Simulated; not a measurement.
# How phonons limit the conductivity of PtTe

PtTe (space group R3̄m, No. 166); a = 3.961 Å and c = 19.883 Å. Computed with PBEsol: phonons by linear response on 3 × 3 × 3 wavevectors and couplings interpolated to a 24 × 24 × 24 mesh, at the computed lattice constants.

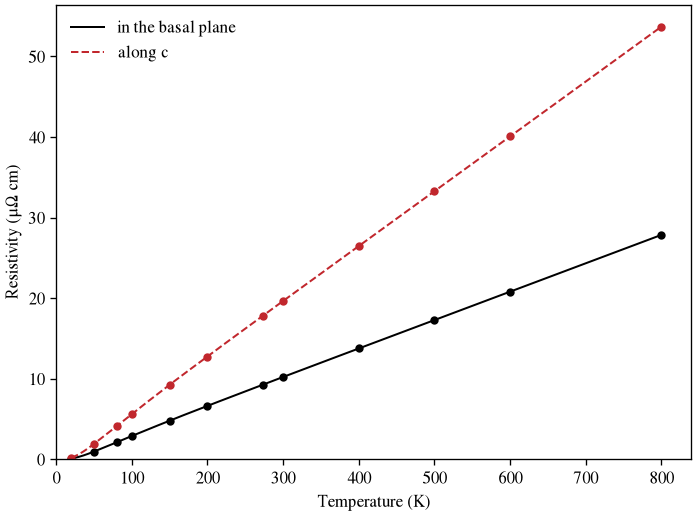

At 300 K scattering by phonons gives 10.2 μΩ cm in the basal plane and 19.7 μΩ cm along c. Above room temperature the resistivity in the basal plane rises as T to the power 1.02, in proportion to T, as the number of phonons does. Between 20 and 50 K the resistivity rises as T to the power 2.5: fewer phonons are excited, and those that are scatter electrons through small angles. Impurities, defects and surfaces, which add to the resistivity of a real sample, are left out.

Spin–orbit coupling is left out; with Pt in the crystal it can change these values noticeably.

Cost of the run (DFPT phonons and electron-phonon coupling, PBEsol, TePt, 4 atoms, k-mesh 15×15×15, cutoff 420 eV, q-mesh 3×3×3, dense mesh 24×24×24): 5.9 min of wall time on 1 × NVIDIA GB200 (shared by up to 2 runs) with 16 threads of Arm Neoverse V2, shared host.
